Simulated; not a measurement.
# SrZrO₃: Seebeck coefficient of electrons by PBEsol and r²SCAN

SrZrO₃, orthorhombic, space group Imma (No. 74); a = 5.796 Å, b = 8.135 Å and c = 5.814 Å. The same cell, computed in the unnamed code with PBEsol and r²SCAN; rigid bands, constant relaxation time.

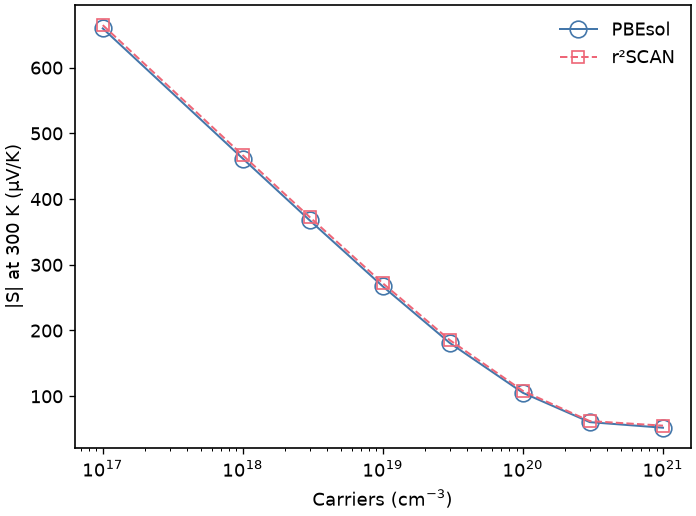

| functional | gap (eV) | |S| at 10²⁰ cm⁻³ (µV/K) |
| --- | --- | --- |
| PBEsol | 3.60 | 105 |
| r²SCAN | 4.20 | 108 |

The gap ranges from 3.60 to 4.20 eV, but |S| of electrons at 10²⁰ cm⁻³ differs by only 3 µV/K: with one kind of carrier S depends on the shape of its own band edge, not on the gap. Spin–orbit coupling is left out. Whether SrZrO₃ takes this structure at room conditions isn't tested here.

Measured cost of this study's runs, whether or not they are used above (unnamed code, SrZrO3, 10 atoms, cutoff 600 eV), all on 4 threads of Intel Xeon Platinum 8488C (Sapphire Rapids), shared host:

| run | level | k-mesh | dense mesh | runs | wall time |
| --- | --- | --- | --- | --- | --- |
| SCF | PBEsol | 4×4×4 | – | 1 | 2.6 s |
| cell relaxation | PBEsol | 6×6×6 | – | 2 | 13 to 37 s each |
| SCF, dense-mesh levels and bands, from a saved state | PBEsol | 6×6×6 | 8×8×8 | 1 | 17 s |
| SCF and states at listed k-points, from a saved state | PBEsol | 6×6×6 | – | 3 | 6.2 to 18 s each |
| SCF | r2SCAN | 6×6×6 | – | 1 | 10 s |
| SCF, dense-mesh levels and bands, from a saved state | r2SCAN | 6×6×6 | 8×8×8 | 1 | 22 s |
| SCF and states at listed k-points, from a saved state | r2SCAN | 6×6×6 | – | 3 | 8.3 to 23 s each |

Each time is that of one step. Some steps read the files of earlier runs, which need not all be listed here.
